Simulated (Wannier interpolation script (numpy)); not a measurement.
# Spin Hall conductivity of RhPt

RhPt (space group R3̄m, No. 166); a = 2.741 Å and c = 13.429 Å. The sum runs over 54 × 54 × 54 k-points of a Wannier model, built from a PBEsol run with spin–orbit coupling in the unnamed code on 6 × 6 × 6 points, with Fermi occupations at 300 K. In σ^z_xy the upper letter is the direction of the spin, the lower ones those of current and field. The unit, (ħ/e) S/cm, gives half the numbers of ħ/2e. Here x lies along a and z along c.

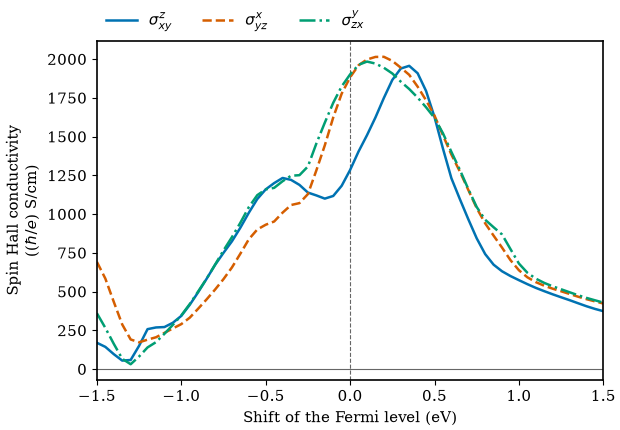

At the Fermi level the component σ^z_xy is 1280 (ħ/e) S/cm. It is sensitive to the filling: within 0.1 eV to either side it ranges from 1120 to 1510 (ħ/e) S/cm. σ^z_xy keeps its sign over the range shown. σ^z_xy lies farthest from zero at +0.35 eV, with 1960 (ħ/e) S/cm. Quantum ESPRESSO, with its own potentials, gives 1260 (ħ/e) S/cm for the same cell (σ^z_xy). The other components shown are σ^x_yz = 1880 and σ^y_zx = 1900 (ħ/e) S/cm at the Fermi level, so the response depends on how spin and current lie to the crystal axes. The horizontal axis shifts the Fermi level through fixed bands, a rough stand-in for doping or alloying. This is the intrinsic part alone; skew scattering and side jump are left out. The run says nothing on whether this crystal structure is the stable one.

Unless a measurement is named, the values are calculated.

Measured cost: 84 s on 2 threads of Arm Neoverse V2, shared host (Wannier interpolation script, sums over meshes up to 54×54×54, PBEsol, spin-orbit, PtRh, 2 atoms, k-mesh 6×6×6, cutoff 420 eV). The earlier runs whose files it reads are not counted.
